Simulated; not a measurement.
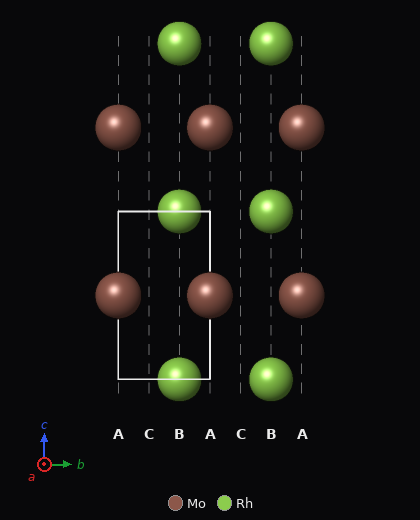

The picture looks along a close-packed row of the hexagonal mesh; c points upwards. The dashed lines mark the three columns A (0, 0), B (1/3, 2/3) and C (2/3, 1/3). The sequence starts with the first layer at or above the cell's origin.

MoRh: the input geometry of an electronic-structure calculation (not necessarily at equilibrium).

Q: Give the sequence of layers in one repeat, with element and column.

A: Rh(B) – Mo(A) (two layers in 4.44 Å).

Q: Taking all atoms as equal spheres, what packing is it?

A: As equal spheres, BA: hexagonal close packing.

Time and hardware: the r2SCAN single point behind this (2 atoms in its input) took 30 s of wall time on one thread (processor not recorded). The program was a development build.
